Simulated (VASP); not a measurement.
# GaS with PBEsol + D3(BJ): from relaxation to properties

How well does PBEsol + D3(BJ) reproduce what experiment finds for GaS? The cell is relaxed first, and properties follow on it. The steps: full relaxation (PBEsol + D3(BJ)), second relaxation, single point with fields (PBEsol + D3(BJ)), band structure (PBEsol + D3(BJ)), total and projected DOS (PBEsol + D3(BJ)), vibrations at Γ (PBEsol + D3(BJ)), optical spectrum (PBEsol + D3(BJ)), band structure (PBEsol + D3(BJ) + SOC), band structure (HSE06) and band structure (TB-mBJ). The start is a cell from a database of measured crystal structures.

Program: VASP 6.6.1. Level of theory: PBEsol with D3(BJ); plane waves and PAW (Ga_d, S), in the first sound run; inputs show where later runs differ. Results are calculated unless marked as measured.

**Measured values to reproduce.**

“Photoelectric Properties of GaS1−xSex (0 ≤ x ≤ 1) Layered Crystals” (2024, pmc:11054839) reports for GaS, 2H beta layered hexagonal, by optical absorption, Tauc plot (layered crystal grown by chemical vapour transport with I2, 300 K): band gap (indirect gap from Tauc plot) 2.58 eV [Tauc extrapolation of room-temperature absorption; excitonic effects not separated].

This is a report of a sequence of runs, with most program output left out.

### Step 1. The starting structure

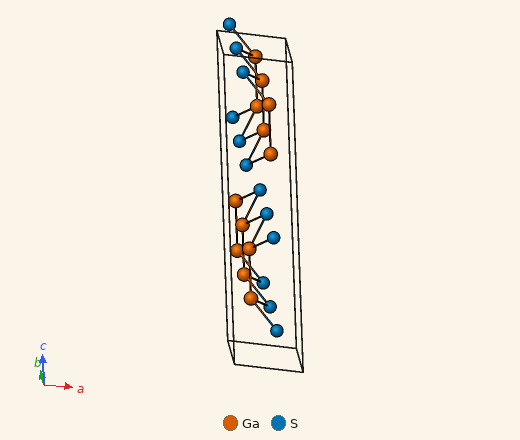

Start, viewed slightly off an axis; gallium orange, sulfur blue. 1×3×1 cells are drawn.

Coordinates:

```cif
data_structure
_symmetry_space_group_name_H-M 'P6_3/mmc'
_symmetry_Int_Tables_number 194
_cell_length_a 3.5850
_cell_length_b 3.5850
_cell_length_c 15.5000
_cell_angle_alpha 90.000
_cell_angle_beta 90.000
_cell_angle_gamma 120.000
_cell_volume 172.52
loop_
_atom_site_label
_atom_site_type_symbol
_atom_site_symmetry_multiplicity
_atom_site_Wyckoff_symbol
_atom_site_fract_x
_atom_site_fract_y
_atom_site_fract_z
_atom_site_occupancy
Ga1 Ga 4 f 0.33333 0.66667 0.17000 1
S1 S 4 f 0.33333 0.66667 0.60000 1
```

### Step 2. Full relaxation (PBEsol + D3(BJ))

Properties are meant for the cell that this level of theory prefers, so cell and atoms are relaxed first (ISIF = 3) until forces and stress are small; EDIFFG sets the threshold. PBEsol restores the gradient expansion of exchange and is tuned for the cells of solids. A dispersion term adds the long-range attraction that semilocal functionals lack. D3 with Becke-Johnson damping keeps a finite attraction at short range.

The input, INCAR:

```
SYSTEM = GaS
PREC = Accurate
ENCUT = 400
EDIFF = 1E-06
NELM = 100
ISMEAR = 0
SIGMA = 0.05
LREAL = .FALSE.
ALGO = Normal
GGA = PS
IVDW = 12
NBANDS = 47
LORBIT = 11
LWAVE = .FALSE.
LCHARG = .FALSE.
KPAR = 4
IBRION = 2
NSW = 60
ISIF = 3
EDIFFG = -0.01
```

The input, POSCAR:

```
GaS
1.0
    3.5850000000      0.0000000000      0.0000000000
   -1.7925000000      3.1047010726      0.0000000000
    0.0000000000      0.0000000000     15.5000000000
Ga S
4 4
Direct
    0.3333333333      0.6666666667      0.1700000000
    0.6666666667      0.3333333333      0.6700000000
    0.3333333333      0.6666666667      0.3300000000
    0.6666666667      0.3333333333      0.8300000000
    0.3333333333      0.6666666667      0.6000000000
    0.6666666667      0.3333333333      0.1000000000
    0.3333333333      0.6666666667      0.9000000000
    0.6666666667      0.3333333333      0.4000000000
```

The input, KPOINTS:

```
Automatic mesh
0
Gamma
6 6 2
0 0 0
```

PAW data sets: Ga_d and S (PBE family, release 64).

The run is started by

```sh
> mpirun -np 4 vasp_std
```

Run time: 2.4 min. Hardware: 4 MPI ranks of Intel Xeon 6975P-C (Granite Rapids), shared host; peak memory 1.1 GiB; 9.4 min of CPU time.

The gap is read on the k-mesh alone, so it is an upper bound where the band edges lie off the mesh. The PAW data sets were made with PBE, which is usual practice but a small mismatch for other functionals. The run keeps the 24 symmetry operations of its start, so it cannot find a distortion of lower symmetry.

Relaxation path:

| step | energy less that of the first step (eV) | largest force (eV/Å) | pressure (GPa) | volume (Å³) |
| --- | --- | --- | --- | --- |
| 1 | 0.0000 | 0.2066 | -2.92 | 172.52 |
| 2 | -0.0645 | 0.3384 | 1.43 | 162.89 |
| 3 | -0.0736 | 0.2145 | 0.09 | 165.34 |
| 4 | -0.0806 | 0.1245 | -0.09 | 164.74 |
| 5 | -0.0808 | 0.0914 | -0.10 | 164.82 |
| 6 | -0.0834 | 0.0671 | -0.03 | 164.43 |
| 7 | -0.0853 | 0.0566 | 0.00 | 163.89 |
| 8 | -0.0855 | 0.0530 | -0.03 | 163.70 |
| 9 | -0.0881 | 0.0287 | 0.07 | 163.27 |
| 10 | -0.0911 | 0.0429 | 0.12 | 162.50 |
| 11 | -0.0909 | 0.1044 | 0.39 | 160.97 |
| 12 | -0.0921 | 0.0567 | 0.21 | 161.80 |
| 13 | -0.0922 | 0.0548 | -0.26 | 162.16 |
| 14 | -0.0929 | 0.0088 | 0.02 | 161.98 |

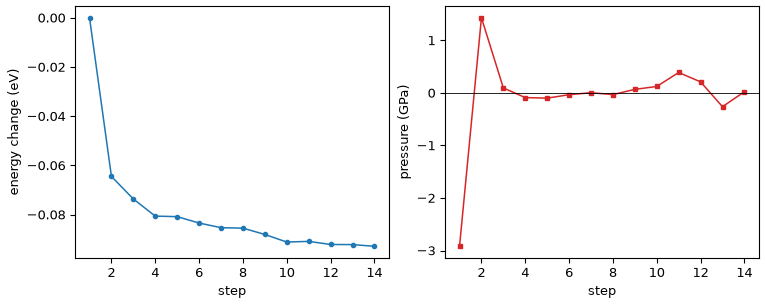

Energy and pressure along the relaxation.

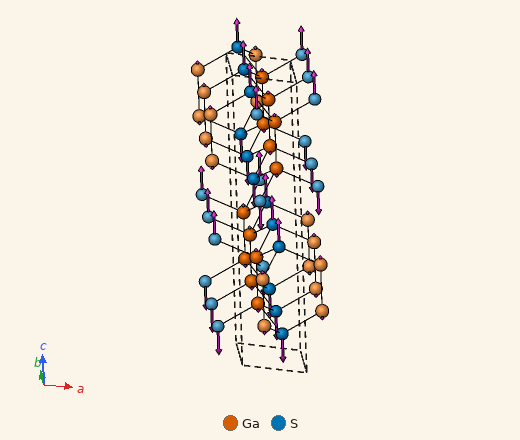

Displacements in the relaxation, exaggerated, measured against the changing cell; the longest in the cell stands for 0.05 Å. 1×3×1 cells are drawn. Some periodic images of atoms are drawn too.

| conventional cell, symmetrised | before | after | change |
| --- | --- | --- | --- |
| a (Å) | 3.585 | 3.532 | -1.5 % |
| b (Å) | 3.585 | 3.532 | -1.5 % |
| c (Å) | 15.500 | 14.994 | -3.3 % |
| volume (Å³/atom) | 21.57 | 20.25 | -6.1 % |

The atoms that moved most (Å, as changes of fractional coordinates times the final cell):

| atom | dx | dy | dz | length |
| --- | --- | --- | --- | --- |
| S6 | 0.000 | 0.000 | -0.049 | 0.049 |
| S8 | 0.000 | 0.000 | 0.049 | 0.049 |
| S7 | 0.000 | 0.000 | 0.049 | 0.049 |
| S5 | 0.000 | 0.000 | -0.049 | 0.049 |
| Ga4 | 0.000 | 0.000 | 0.008 | 0.008 |
| Ga2 | 0.000 | 0.000 | -0.008 | 0.008 |
| Ga3 | 0.000 | 0.000 | 0.008 | 0.008 |
| Ga1 | 0.000 | 0.000 | -0.008 | 0.008 |

Final coordinates:

```xyz
8
Lattice="3.5319 0.0000 0.0000 -1.7659 3.0587 0.0000 0.0000 0.0000 14.9943" Properties=species:S:1:pos:R:3 pbc="T T T"
Ga    0.0000    2.0391    2.5410
Ga    1.7659    1.0196   10.0382
Ga    0.0000    2.0391    4.9561
Ga    1.7659    1.0196   12.4532
S     0.0000    2.0391    8.9477
S     1.7659    1.0196    1.4506
S     0.0000    2.0391   13.5437
S     1.7659    1.0196    6.0465
```

A gap read on the k-mesh alone can miss the band edges.

Numbers from this step:

| Item | Value |
| --- | --- |
| electrons | 76 |
| bands | 47 |
| irreducible k-points | 14 |
| symmetry operations | 24 |
| free energy (TOTEN) | -38.16 eV |
| Fermi energy | 4.815 eV |
| pressure | 0.02324 GPa |
| metallic | no |
| valence top at k | 0, 0, 0 |
| conduction bottom at k | 0.5, 0, 0 |
| least direct gap at k | 0, 0, 0 |
| SCF cycles over all ionic steps | 120 |
| gap on the k-mesh | 1.284 eV |
| least direct gap on the k-mesh | 1.752 eV |

It ends with a largest force of 0.009 eV/Å and a pressure of 0.02 GPa. The volume lies -6.1 % from that of the database's start, which holds the thermal and zero-point expansion of its experiment.

### Step 3. Second relaxation

The basis stayed that of the start cell while the cell moved. A rerun from the cell reached resets it; the error of the finite cutoff stays.

INCAR is that of step 2.

The input, POSCAR:

```
GaS
1.0
    3.5318761398      0.0000000000      0.0000000000
   -1.7659380699      3.0586944601      0.0000000000
    0.0000000000      0.0000000000     14.9942721555
Ga S
4 4
Direct
    0.3333333333      0.6666666667      0.1694662633
    0.6666666667      0.3333333333      0.6694662633
    0.3333333333      0.6666666667      0.3305337367
    0.6666666667      0.3333333333      0.8305337367
    0.3333333333      0.6666666667      0.5967427434
    0.6666666667      0.3333333333      0.0967427434
    0.3333333333      0.6666666667      0.9032572566
    0.6666666667      0.3333333333      0.4032572566
```

KPOINTS is that of step 2.

The run is started by

```sh
> mpirun -np 4 vasp_std
```

The job ended after 21 s (4 MPI ranks; peak memory 1 GiB).

Little changed from the start: no atom moved by 0.005 Å and no cell edge by 0.1 %.

Numbers from this step:

```yaml
free_energy_toten: -38.14 eV
pressure: -0.04526 GPa
scf_cycles_over_all_ionic_steps: 15
```

It ends with a largest force of 0.008 eV/Å and a pressure of -0.05 GPa. The volume moved by under 0.01 %: the run met its threshold at the first step.

### Step 4. Single point with fields (PBEsol + D3(BJ))

The relaxed cell gets a fresh self-consistent run, on a basis set for its own volume, to fix the density and to check the remaining stress.

Edit INCAR of step 3 so:

```diff
@@ -14,7 +14,5 @@
 LWAVE = .FALSE.
-LCHARG = .FALSE.
-KPAR = 4
-IBRION = 2
-NSW = 60
-ISIF = 3
-EDIFFG = -0.01
+LCHARG = .TRUE.
+ISIF = 2
+LELF = .TRUE.
+LVHAR = .TRUE.
```

POSCAR is that of step 3.

KPOINTS is that of step 3.

The run is started by

```sh
> mpirun -np 4 vasp_std
```

It took 10 s on 4 MPI ranks; peak memory 0.65 GiB.

This step gave:

```
SCF cycles : 15
bands      : 48
pressure   : -0.03497 GPa
```

Valence electrons inside each PAW sphere by angular momentum. Sphere charges, by row:

| atom | s (e) | p (e) | d (e) | tot (e) |
| --- | --- | --- | --- | --- |
| Ga1 | 0.879 | 0.81 | 10.03 | 11.71 |
| Ga2 | 0.879 | 0.81 | 10.03 | 11.71 |
| Ga3 | 0.879 | 0.81 | 10.03 | 11.71 |
| Ga4 | 0.879 | 0.81 | 10.03 | 11.71 |
| S5 | 1.343 | 2.369 | 0 | 3.712 |
| S6 | 1.343 | 2.369 | 0 | 3.712 |
| S7 | 1.343 | 2.369 | 0 | 3.712 |
| S8 | 1.343 | 2.369 | 0 | 3.712 |

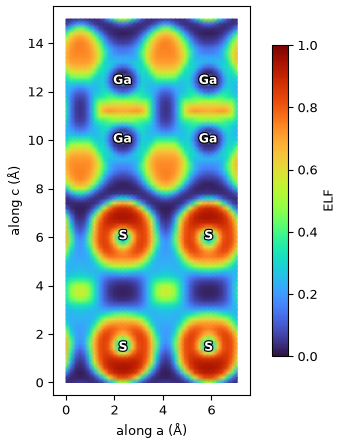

ELF in the ac plane at fractional y = 0.333, with atoms of Ga and S within 0.2 Å of it. It is the smooth field of the valence electrons, not physical close to the nuclei.

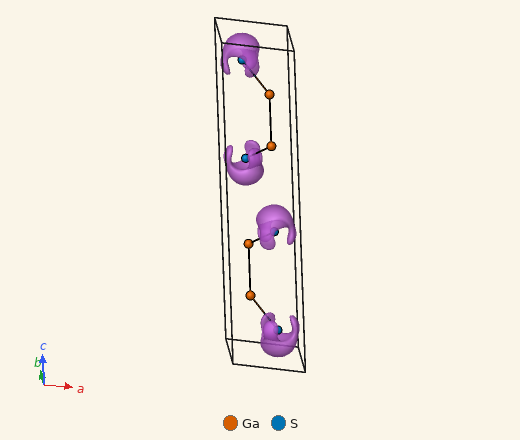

Surface of ELF = 0.85.

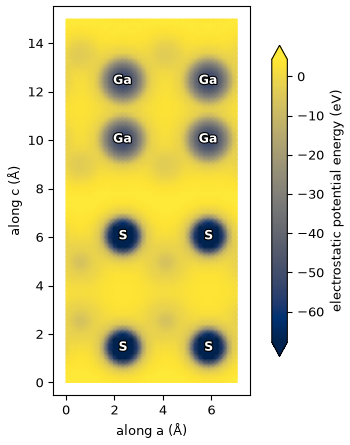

Electrostatic potential energy in the ac plane at fractional y = 0.333, with atoms of Ga and S within 0.2 Å of it. With pseudopotentials it is smooth inside the atoms' cores, unlike the true potential.

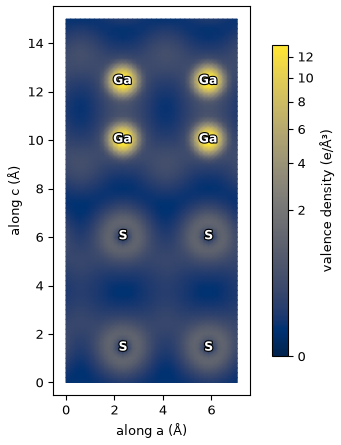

Valence density in the ac plane at fractional y = 0.333, with atoms of Ga and S within 0.2 Å of it. It is the smooth field of the valence electrons, not physical close to the nuclei. The colour scale is stretched toward low values.

In this run the pressure is -0.03 GPa, small enough to go on.

### Step 5. Band structure (PBEsol + D3(BJ))

Levels along the symmetry lines show where the bands peak and cross; KPOINTS_OPT computes them in the converged potential.

The input, INCAR:

```
SYSTEM = GaS
PREC = Accurate
ENCUT = 400
EDIFF = 1E-06
NELM = 100
ISMEAR = 0
SIGMA = 0.05
LREAL = .FALSE.
ALGO = Normal
GGA = PS
IVDW = 12
NBANDS = 59
LORBIT = 11
LWAVE = .FALSE.
LCHARG = .FALSE.
KPAR = 4
```

POSCAR is that of step 4.

KPOINTS is that of step 4.

The input, KPOINTS_OPT:

```
Line mode
12
Line-mode
Reciprocal
  0.00000000   0.00000000   0.00000000 GAMMA
  0.50000000   0.00000000   0.00000000 M

  0.50000000   0.00000000   0.00000000 M
  0.33333333   0.33333333   0.00000000 K

  0.33333333   0.33333333   0.00000000 K
  0.00000000   0.00000000   0.00000000 GAMMA

  0.00000000   0.00000000   0.00000000 GAMMA
  0.00000000   0.00000000   0.50000000 A

  0.00000000   0.00000000   0.50000000 A
  0.50000000   0.00000000   0.50000000 L

  0.50000000   0.00000000   0.50000000 L
  0.33333333   0.33333333   0.50000000 H

  0.33333333   0.33333333   0.50000000 H
  0.00000000   0.00000000   0.50000000 A

  0.50000000   0.00000000   0.50000000 L
  0.50000000   0.00000000   0.00000000 M

  0.33333333   0.33333333   0.00000000 K
  0.33333333   0.33333333   0.50000000 H
```

The run is started by

```sh
> mpirun -np 4 vasp_std
```

The job ended after 61 s (4 MPI ranks; peak memory 1.2 GiB; 4 min of CPU time).

Spin-orbit coupling is off here; it would split degenerate levels.

This step gave:

```yaml
scf_cycles: 14
bands: 59
fermi_energy: 4.834 eV
pressure: -0.005180 GPa
least_gap_on_mesh_and_path: 1.284 eV
least_direct_gap_on_mesh_and_path: 1.752 eV
```

Electronic bands along the path, in eV, zero at the valence-band top; v1 is the highest filled band, c1 the lowest empty one:

| point | v4 | v3 | v2 | v1 | c1 | c2 | c3 | c4 |
| --- | --- | --- | --- | --- | --- | --- | --- | --- |
| Γ | -1.57 | -1.47 | -1.47 | 0.00 | 1.75 | 2.50 | 2.79 | 3.10 |
| M | -2.69 | -2.59 | -2.54 | -1.82 | 1.28 | 1.52 | 1.91 | 2.40 |
| K | -2.60 | -2.60 | -2.17 | -2.17 | 1.34 | 2.05 | 3.26 | 3.26 |
| Γ | -1.57 | -1.47 | -1.47 | 0.00 | 1.75 | 2.50 | 2.79 | 3.10 |
| A | -1.50 | -1.50 | -0.86 | -0.86 | 2.25 | 2.25 | 2.90 | 2.90 |
| L | -2.77 | -2.77 | -2.18 | -2.18 | 1.55 | 1.55 | 1.97 | 1.97 |
| H | -2.90 | -2.90 | -1.98 | -1.98 | 1.63 | 1.63 | 3.04 | 3.04 |
| A | -1.50 | -1.50 | -0.86 | -0.86 | 2.25 | 2.25 | 2.90 | 2.90 |
| jump to L | -2.77 | -2.77 | -2.18 | -2.18 | 1.55 | 1.55 | 1.97 | 1.97 |
| M | -2.69 | -2.59 | -2.54 | -1.82 | 1.28 | 1.52 | 1.91 | 2.40 |
| jump to K | -2.60 | -2.60 | -2.17 | -2.17 | 1.34 | 2.05 | 3.26 | 3.26 |
| H | -2.90 | -2.90 | -1.98 | -1.98 | 1.63 | 1.63 | 3.04 | 3.04 |

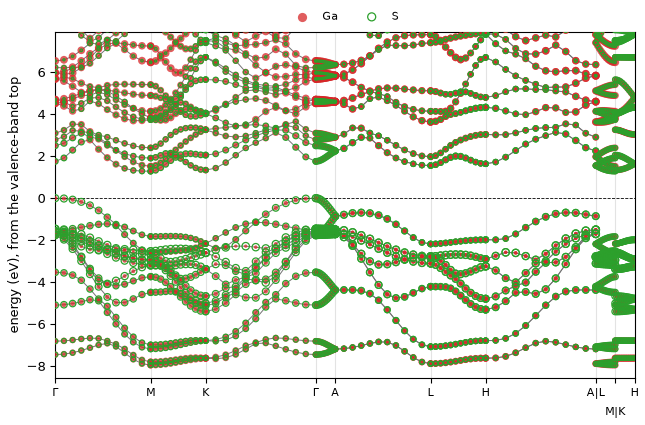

Electronic bands along the path; dots are coloured as in the legend, and their area grows with the weight.

The path finds the gap of the mesh within 0.02 eV, so the mesh comes close to both band edges.

### Step 6. Total and projected DOS (PBEsol + D3(BJ))

A density of states needs more k-points than a total energy; ISMEAR = -5 takes tetrahedra, and LORBIT projects the states on the PAW spheres. The mesh is finer than in the run before.

Edit INCAR of step 5 so:

```diff
@@ -5,3 +5,3 @@
 NELM = 100
-ISMEAR = 0
+ISMEAR = -5
 SIGMA = 0.05
@@ -16 +16,2 @@
 KPAR = 4
+NEDOS = 2001
```

POSCAR is that of step 5.

The input, KPOINTS:

```
Automatic mesh
0
Gamma
9 9 2
0 0 0
```

The run is started by

```sh
> mpirun -np 4 vasp_std
```

Elapsed: 29 s, on 4 MPI ranks; peak memory 1.2 GiB.

Numbers from this step:

* irreducible k-points: 24
* free energy (TOTEN): -38.16 eV
* Fermi energy: 4.590 eV
* pressure: -0.03963 GPa
* conduction bottom at k: 0.4444, 0, 0
* gap on the k-mesh: 1.295 eV
* least direct gap on the k-mesh: 1.753 eV

The density of states has structure finer than the step of the table below, so its rows give means over 1 eV, whole bins alone (the curve runs from -12.0 to 4.17 eV). Peaks (eV: height): total -6.9: 8.71, -4.6: 6.28, -2.6: 8.95, 3.0: 6.26; S p -6.8: 1.50, -4.6: 1.91, -2.7: 3.94, 3.0: 1.24; Ga p -4.6: 0.763, -3.2: 0.875, -2.6: 1.03, -2.0: 0.881; Ga s -7.6: 2.64, -6.9: 2.74, 3.0: 1.87; Ga d -6.9: 0.0976, -2.7: 0.238, 2.1: 0.265.

States under -12.0 eV and over 4.2 eV are left out. The density of states by energy, zero at the valence-band top; means over each step; values in states/eV/cell:

| energy (eV) | total | S p | Ga p | Ga s | Ga d | S s |
| --- | --- | --- | --- | --- | --- | --- |
| -9 | 0 | 0 | 0 | 0 | 0 | 0 |
| -8 | 1.34 | 0.227 | 0.0194 | 0.559 | 0.0134 | 0.0339 |
| -7 | 4.28 | 0.740 | 0.187 | 1.38 | 0.0469 | 0.277 |
| -6 | 1.16 | 0.304 | 0.0595 | 0.287 | 0.0202 | 0.0631 |
| -5 | 2.82 | 0.841 | 0.288 | 0.271 | 0.0475 | 0.0948 |
| -4 | 4.57 | 1.58 | 0.564 | 0.179 | 0.0944 | 0.0799 |
| -3 | 7.13 | 3.00 | 0.822 | 0.126 | 0.180 | 0.0731 |
| -2 | 4.78 | 1.94 | 0.711 | 0.164 | 0.137 | 0.0299 |
| -1 | 1.86 | 0.683 | 0.339 | 0.0838 | 0.0461 | 0.0102 |
| 0 | 0.151 | 0.0666 | 0.0214 | 0.00438 | 0.00479 | 0.00118 |
| 1 | 0.0503 | 0.00656 | 0.00563 | 0.00218 | 0.00348 | 0.00196 |
| 2 | 3.34 | 0.524 | 0.327 | 0.392 | 0.186 | 0.0882 |
| 3 | 4.60 | 0.860 | 0.359 | 1.21 | 0.111 | 0.176 |

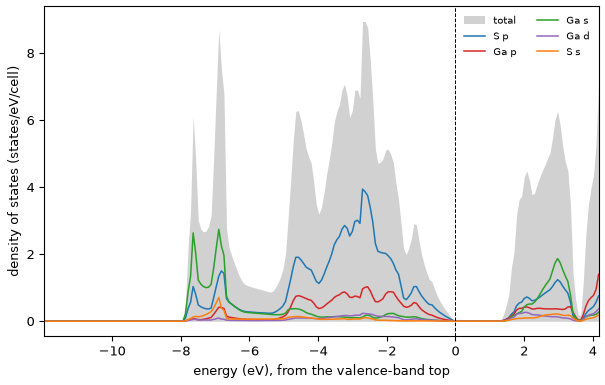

Density of states against energy.

The gap on this mesh is 1.29 eV. In the top eV of the valence band the largest shares in the PAW spheres are S p 41 % and Ga p 16 %; in the lowest eV of the conduction band, S p 15 %, Ga p 10 % and Ga s 10 %. The rest lies in smaller channels or between the spheres.

### Step 7. Vibrations at Γ (PBEsol + D3(BJ))

Zone-centre modes test whether the atoms sit at a minimum within this cell. IBRION = 6 takes the force constants from differences of forces between displaced cells, so the forces must be tight.

The input, INCAR:

```
SYSTEM = GaS
PREC = Accurate
ENCUT = 400
EDIFF = 1E-08
NELM = 100
ISMEAR = 0
SIGMA = 0.05
LREAL = .FALSE.
ALGO = Normal
GGA = PS
IVDW = 12
NBANDS = 47
LORBIT = 11
LWAVE = .FALSE.
LCHARG = .FALSE.
KPAR = 4
IBRION = 6
NFREE = 2
POTIM = 0.015
ISIF = 2
NSW = 1
```

POSCAR is that of step 6.

The input, KPOINTS:

```
Automatic mesh
0
Gamma
6 6 2
0 0 0
```

The run is started by

```sh
> mpirun -np 4 vasp_std
```

The job ended after 3.1 min (4 MPI ranks; peak memory 1.7 GiB; 12 min of CPU time).

The last energy, forces, stress and levels in OUTCAR belong to the last displaced cell, not to the cell of POSCAR.

This step gave:

```
bands                     : 47
irreducible k-points      : 14
pressure of the cell      : -0.04566 GPa
largest force of the cell : 0.007376 eV/Å
```

Transverse limit, no LO-TO splitting. The modes at Γ (shares of kinetic energy by element, %):

| mode | frequency (cm⁻¹) | symmetry | Ga % | S % |
| --- | --- | --- | --- | --- |
| 1 | -0.4 | acoustic | 68 | 32 |
| 2 | -0.4 | acoustic | 68 | 32 |
| 3 | 0.0 | acoustic | 69 | 31 |
| 4 | 31.0 | E2g | 69 | 31 |
| 5 | 31.0 | E2g | 69 | 31 |
| 6 | 56.4 | Bg | 71 | 29 |
| 7 | 68.2 | E2u | 71 | 29 |
| 8 | 68.2 | E2u | 71 | 29 |
| 9 | 72.5 | E1g | 72 | 28 |
| 10 | 72.5 | E1g | 72 | 28 |
| 11 | 182.9 | Bu | 45 | 55 |
| 12 | 195.1 | A1g | 48 | 52 |
| 13 | 292.9 | E2u | 29 | 71 |
| 14 | 292.9 | E2u | 29 | 71 |
| 15 | 294.2 | E1g | 28 | 72 |
| 16 | 294.2 | E1g | 28 | 72 |
| 17 | 297.7 | E1u | 32 | 68 |
| 18 | 297.7 | E1u | 32 | 68 |
| 19 | 298.9 | E2g | 31 | 69 |
| 20 | 298.9 | E2g | 31 | 69 |
| 21 | 323.5 | A2u | 31 | 69 |
| 22 | 343.5 | Bg | 29 | 71 |
| 23 | 366.7 | Bu | 55 | 45 |
| 24 | 368.6 | A1g | 52 | 48 |

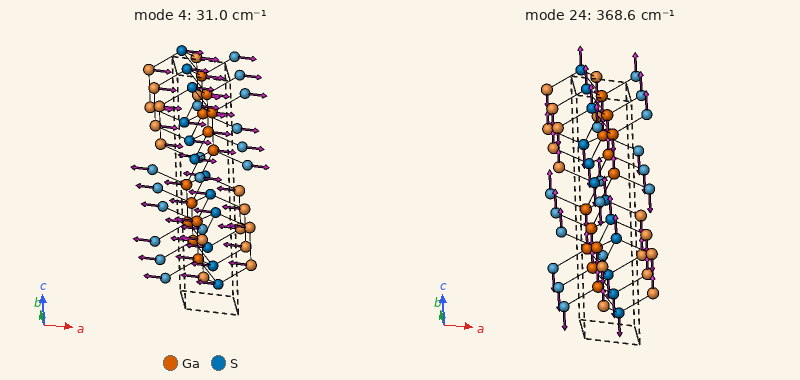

Displacement patterns of modes 4 and 24 at Γ; arrows are exaggerated. 1×3×1 cells are drawn. Some periodic images of atoms are drawn too.

The three acoustic modes lie within 0.4 cm⁻¹ of zero, and all others are real. By the characters of their eigenvectors the optical modes sort into (cm⁻¹) Raman active: E2g 31, E1g 72, A1g 195, E1g 294, E2g 299, A1g 369; infrared active: E1u 298, A2u 324; silent: Bg 56, E2u 68, Bu 183, E2u 293, Bg 343, Bu 367. B labels carry no number here, since it depends on the setting of the axes. With a centre of inversion no mode is active in both.

(Part 1 of 2 ends here.)

[Lines on the potential files, build, host, timing and source positions are cut from VASP's logs without a mark.]

[Logs are printed without paths, hosts, clocks, repeated set-up lines and the standing remarks that a program may print on its own settings, such as how far it seeks lower states.]

[Hosts, paths, dates, database ids (printed as entryN), source tags and the programs' standing remarks are cut or masked in the printed files.]

[A measured line is paired with the nearest computed mode of its activity, which favours agreement.]

[In band tables of VASP the shares of atoms and orbitals are scaled to a sum of 1 inside the atoms' spheres.]
